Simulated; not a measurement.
# Dielectric function of GaP

GaP, cubic, space group F4̄3m (No. 216); a = 5.451 Å. The response was computed with PBE, for independent particles, on a mesh of 6 × 6 × 6 k-points, with Gaussian lines of 0.25 eV full width.

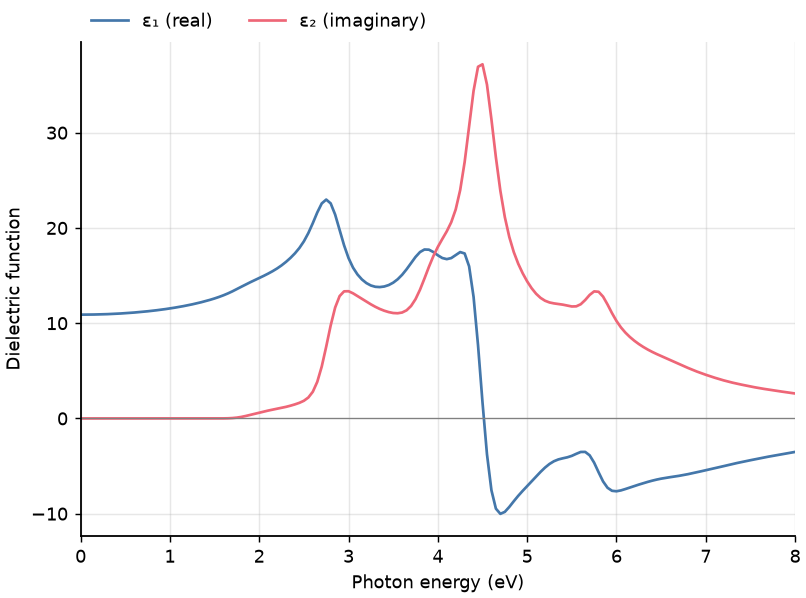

## Read from the plot

1. What refractive index does the plot give for light well below the gap?
2. At which photon energy is ε₂ largest?

## Answers

1. √10.90 = 3.30.
2. At 4.5 eV.

Small bumps, above all near the onset, can be left over from the k-mesh. The attraction between electron and hole is left out; it would move strength to lower energies. Local fields are left out too. The smallest gap of all, 1.59 eV on the mesh, is indirect; the weak absorption that sets in there needs phonons and is missing here. PBE as a rule gives too small gaps, so direct absorption probably starts at a higher energy in the real crystal.

Run time: 2.3 s on 4 threads of Arm Neoverse V2, shared host (SCF and optical response, PBE, GaP, 2 atoms, k-mesh 7×7×7, cutoff 420 eV, dense mesh 6×6×6).
